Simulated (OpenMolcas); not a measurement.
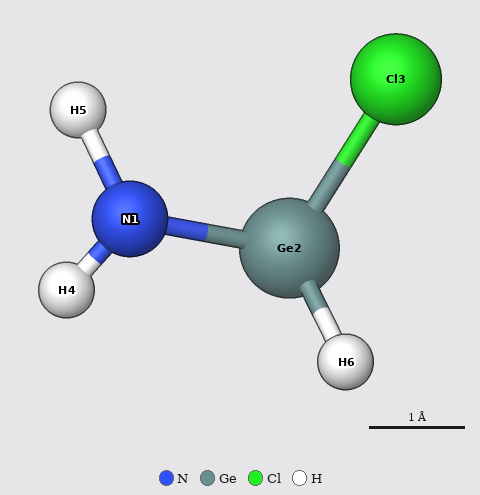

Figure 1. The structure (ball-and-stick view, seen on its broad side; atoms are numbered from 1 in the order of the input). Sticks mark near contacts. Bond lengths as drawn: Cl–Ge 2.17 Å, Ge–H 1.56 Å, Ge–N 1.84 Å and H–N 1.01 to 1.31 Å.

# Single-point calculation, with input and output: GeNH3Cl (part 1 of 3)

The run: single-point calculation of GeNH3Cl, multiplicity 2, SMILES [NH2][GeH][Cl]. Method and program: TPSS/cc-pVDZ, UKS (OpenMolcas 26.06).

A bond length was changed on purpose from its optimised value.

Output
```
--- Start Module: gateway ---

                                              &GATEWAY

                       available to each process: 1.9 GB of memory, 1 thread

 Basis Set     1 Label: N.CC-PVDZ
 Basis set is read from library:.
 basistype.tbl is not found

 Basis Set     2 Label: GE.CC-PVDZ
 Basis set is read from library:.
 basistype.tbl is not found

 Basis Set     3 Label: CL.CC-PVDZ
 Basis set is read from library:.
 basistype.tbl is not found

 Basis Set     4 Label: H.CC-PVDZ
 Basis set is read from library:.
 basistype.tbl is not found

++    Symmetry information:
      ---------------------

                    Character Table for C1

                             E
                    a        1  x, y, xy, Rz, z, xz, Ry, yz, Rx, I
--

++    Basis set information:
      ----------------------

      Basis set label: N.CC-PVDZ.........

      Electronic valence basis set:
      ------------------
      Associated Effective Charge   7.000000 au
      Associated Actual Charge      7.000000 au
      Nuclear Model: Point charge

      Shell  nPrim  nBasis  Cartesian Spherical Contaminant
         s       9       3        X
         p       4       2        X
         d       1       1                 X

      Basis set label: GE.CC-PVDZ.........

      Electronic valence basis set:
      ------------------
      Associated Effective Charge  32.000000 au
      Associated Actual Charge     32.000000 au
      Nuclear Model: Point charge

      Shell  nPrim  nBasis  Cartesian Spherical Contaminant
         s      14       5        X
         p      11       4        X
         d       6       2                 X

      Basis set label: CL.CC-PVDZ.........

      Electronic valence basis set:
      ------------------
      Associated Effective Charge  17.000000 au
      Associated Actual Charge     17.000000 au
      Nuclear Model: Point charge

      Shell  nPrim  nBasis  Cartesian Spherical Contaminant
         s      12       4        X
         p       8       3        X
         d       1       1                 X

      Basis set label: H.CC-PVDZ.........

      Electronic valence basis set:
      ------------------
      Associated Effective Charge   1.000000 au
      Associated Actual Charge      1.000000 au
      Nuclear Model: Point charge

      Shell  nPrim  nBasis  Cartesian Spherical Contaminant
         s       4       2        X
         p       1       1        X
--

++    Molecular structure info:
      -------------------------

                    ************************************************
                    **** Cartesian Coordinates / bohr, angstrom ****
                    ************************************************

     Center  Label                x              y              z                     x              y              z
        1      N1              -0.592565       1.015866      -1.184140             -0.313572       0.537573      -0.626620
        2      GE2              0.393305       0.129773       2.021591              0.208128       0.068673       1.069780
        3      CL3              2.599749      -3.282883       1.483397              1.375728      -1.737227       0.784980
        4      H4              -1.609616       2.628369      -1.322279             -0.851772       1.390873      -0.699720
        5      H5              -1.679400      -0.782914      -2.508045             -0.888700      -0.414300      -1.327200
        6      H6               2.222182       2.246455       2.949825              1.175928       1.188773       1.560980

                    ***************************************
                    *    InterNuclear Distances / bohr    *
                    ***************************************

               1 N1            2 GE2           3 CL3           4 H4            5 H5            6 H6
    1 N1       0.000000
    2 GE2      3.468979        0.000000
    3 CL3      5.982129        4.099301        0.000000
    4 H4       1.911450        4.629918        7.780326        0.000000
    5 H5       2.483856        5.064257        6.363377        3.612168        0.000000
    6 H6       5.150419        2.947330        5.732936        5.751470        7.361233        0.000000

                    *******************************************
                    *    InterNuclear Distances / angstrom    *
                    *******************************************

               1 N1            2 GE2           3 CL3           4 H4            5 H5            6 H6
    1 N1       0.000000
    2 GE2      1.835705        0.000000
    3 CL3      3.165606        2.169257        0.000000
    4 H4       1.011496        2.450047        4.117171        0.000000
    5 H5       1.314400        2.679889        3.367354        1.911477        0.000000
    6 H6       2.725484        1.559660        3.033739        3.043547        3.895397        0.000000

                    **************************************
                    *    Valence Bond Angles / degree    *
                    **************************************
                          Atom centers                 Phi
                      4 H4       1 N1       5 H5       109.85
--

            Nuclear Potential Energy            257.50595405 au

--- Stop Module: gateway /rc=_RC_ALL_IS_WELL_ ---

--- Start Module: seward ---

                                              &SEWARD

                       available to each process: 1.9 GB of memory, 1 thread

               SEWARD will generate:
                  Multipole Moment integrals up to order  2
                  Kinetic Energy integrals
                  Nuclear Attraction integrals (point charge)
                  One-Electron Hamiltonian integrals
                  Velocity integrals
                  Orbital angular momentum around (  0.8784  -0.6898   1.4600 )
                  Velocity quadrupole around (  0.8784  -0.6898   1.4600 )
                  Two-Electron Repulsion integrals

                   Integrals are discarded if absolute value <: 1.00E-14
                   Integral cutoff threshold is set to       <: 1.00E-16

            Nuclear Potential Energy            257.50595405 au

      Basis set specifications :
      Symmetry species         a
      Basis functions           74

--- Stop Module: seward /rc=_RC_ALL_IS_WELL_ ---
--- Module seward spent 4 seconds ---

--- Start Module: scf ---

                                                &SCF

                       available to each process: 1.9 GB of memory, 1 thread

++    Input section:
      --------------

      Header of the integral files:

      Cartesian coordinates in angstrom:
      -----------------------------------------------------
      No.  Label        X            Y            Z
      -----------------------------------------------------
       1   N1        -0.31357200   0.53757300  -0.62662000
       2   GE2        0.20812800   0.06867300   1.06978000
       3   CL3        1.37572800  -1.73722700   0.78498000
       4   H4        -0.85177200   1.39087300  -0.69972000
       5   H5        -0.88870000  -0.41430000  -1.32720000
       6   H6         1.17592800   1.18877300   1.56098000
      -----------------------------------------------------
      Nuclear repulsion energy =  257.50595405
--

++    Orbital specifications:
      -----------------------

      Symmetry species               1
                                     a
      Frozen orbitals                0
      Occupied orbitals alpha       30
      Occupied orbitals beta        29
      Secondary orbitals alpha      44
      Secondary orbitals beta       45
      Deleted orbitals               0
      Total number of orbitals      74
      Number of basis functions     74
--

      Molecular charge                           0.000

      Numerical integration parameters
      --------------------------------
      Radial quadrature type:                         MHL
      Size of radial grid:                            99
      Lebedev angular grid:                           41
      Angular grid pruned with the crowding factor:  1.00E+10
                                 and fading factor:  1.00E+01
      Screening threshold for integral computation:   1.00E-11
      Radial quadrature accuracy:                     1.00E-25
      Maximum batch size:                             128
      AO values are stored on disk
      The same grid will be used for all iterations.

      DFT functional specifications
      -----------------------------
      Using Libxc version: 6.2.2
      Please cite the following reference:
      S. Lehtola, C. Steigemann, M. J.T. Oliveira, and M. A.L. Marques.,  SoftwareX 7, 1–5 (2018) doi:10.1016/j.softx.2017.11.002

      * Tao, Perdew, Staroverov & Scuseria
        - J. Tao, J. P. Perdew, V. N. Staroverov, and G. E. Scuseria.,  Phys. Rev. Lett. 91, 146401 (2003) doi:10.1103/PhysRevLett.91.146401
      * Tao, Perdew, Staroverov & Scuseria
        - J. Tao, J. P. Perdew, V. N. Staroverov, and G. E. Scuseria.,  Phys. Rev. Lett. 91, 146401 (2003) doi:10.1103/PhysRevLett.91.146401

++    Optimization specifications:
      ----------------------------

      SCF Algorithm: Conventional USCF
      D(i)-D(i-1) density differences are used
      Number of density matrices in core                 5
      Maximum number of NDDO SCF iterations            400
      Maximum number of HF SCF iterations              400
      Threshold for SCF energy change             1.00E-10
      Threshold for density matrix                1.00E-07
      Threshold for Fock matrix                   1.00E-07
      Threshold for linear dependence             1.00E-09
      Threshold at which DIIS is turned on        1.50E-01
      Maximum depth in the DIIS procedure                5
      Maximum depth in the BFGS Hessian update          30
      Threshold at which QNR/C2DIIS is turned on  7.50E-02
      Threshold for Norm(delta) (QNR/C2DIIS)      1.00E-05
      All orbitals punched on: UHFORB
--

      Input vectors read from INPORB
      Orbital file label: *Guess orbitals

++ Convergence information
                               UHF [...]      iterations: Energy and convergence statistics

Iter     Tot. [...]      One-elec.       Two-elec.     Energy      Max Dij or  Max Fij      DNorm      TNorm      AccCon     Time
         Energy          Energy          Energy        Change      Delta Norm                                                in Sec.

 The total and one-electron energies are shifted by a value of      2000. a.u.

   1  -593.411778570 -2230.615297413  1379.697564791   0.00E+00    7.46E-01*   1.87E-01*    1.12E+01   3.36E+02   None         5.
   2  -592.685537410 -2240.768330838  1390.576839376   7.26E-01*   2.11E-01*   8.06E-02*    6.73E+00   3.38E+02   EDIIS        3.
   3  -593.692092570 -2235.894639645  1384.696593024  -1.01E+00*   3.40E-01*   2.97E-02*    3.37E+00   3.37E+02   EDIIS        3.
   4  -593.660586275 -2231.602151793  1380.435611466   3.15E-02*   7.13E-02*   1.74E-02*    1.95E+00   3.36E+02   EDIIS        3.
   5  -593.713296477 -2233.714326136  1382.495075607  -5.27E-02*   2.30E-01*   1.21E-02*    5.67E-01   3.37E+02   c2DIIS       4.
   6  -593.698792265 -2234.897818268  1383.693071950   1.45E-02*   2.38E-02*   1.15E-02*    8.11E-01   3.37E+02   c2DIIS       4.
   7  -593.717189859 -2234.173417152  1382.950273241  -1.84E-02*   6.81E-02*   2.22E-03*    1.20E-01   3.37E+02   QNRc2DIIS    3.
   8  -593.716925116 -2234.183507454  1382.960628287   2.65E-04*   4.48E-02*   5.40E-03*    1.49E-01   3.37E+02   QNRc2DIIS    4.
   9  -593.717290914 -2234.191547917  1382.968302951  -3.66E-04*   1.03E-02*   1.24E-03*    8.62E-02   3.37E+02   QNRc2DIIS    4.
  10  -593.717320474 -2234.183742298  1382.960467772  -2.96E-05*   2.17E-03*   1.44E-04*    2.20E-02   3.37E+02   QNRc2DIIS    4.
  11  -593.717321301 -2234.186901283  1382.963625930  -8.27E-07*   8.85E-04*   3.55E-05*    5.02E-03   3.37E+02   QNRc2DIIS    4.
  12  -593.717321345 -2234.181553556  1382.958278160  -4.39E-08*   3.81E-04*   3.29E-05*    2.24E-03   3.37E+02   QNRc2DIIS    3.
  13  -593.717321376 -2234.185082840  1382.961807412  -3.11E-08*   1.42E-04*   7.86E-06*    1.01E-03   3.37E+02   QNRc2DIIS    4.
  14  -593.717321377 -2234.184497562  1382.961222133  -1.80E-09*   5.45E-05*   3.65E-06*    3.02E-04   3.37E+02   QNRc2DIIS    3.
  15  -593.717321378 -2234.184900469  1382.961625039  -2.86E-10*   1.69E-05*   1.02E-06*    1.31E-04   3.37E+02   QNRc2DIIS    4.
  16  -593.717321378 -2234.184761849  1382.961486419  -4.05E-11    7.35E-06    4.80E-07*    3.93E-05   3.37E+02   QNRc2DIIS    4.
  17  -593.717321378 -2234.184804209  1382.961528779  -3.64E-12    2.36E-06    1.61E-07*    1.88E-05   3.37E+02   QNRc2DIIS    4.
  18  -593.717321378 -2234.184792538  1382.961517109  -1.36E-12    6.93E-07    5.70E-08     5.45E-06   3.37E+02   QNRc2DIIS    4.

       Convergence after  18 Iterations
--

 *****************************************************************************************************************************
 *                                             SCF/KS-DFT Program, Final results                                             *
 *                                                       Final Results                                                       *
 *****************************************************************************************************************************

::    Total KS-DFT energy                           -2593.7173213778
      One-electron energy                           -4234.1847925384
      Two-electron energy                            1382.9615171085
      Nuclear repulsion energy                        257.5059540520
      Kinetic energy (interpolated)                  2588.3216451072
      Virial theorem                                    1.0020846236
      Total spin, S(S+1)                                0.7530951383
      Total spin, S                                     0.5015463735
      Max non-diagonal density matrix element           0.0000001728
      Max non-diagonal Fock matrix element              0.0000000257

      All orbitals with orbital energies smaller than  E(LUMO)+0.5 are printed

++    Molecular orbitals:
      -------------------

      Title: UKS-DFT orbitals (alpha)

      Molecular orbitals for symmetry species 1: a
```

Timing: the OpenMolcas run behind this (6 atoms in its input) took 78 s on one thread of AMD EPYC 7R43 (Zen 3). The command was `pymolcas mol.inp > mol.log`. The host was shared, so the time is rough.
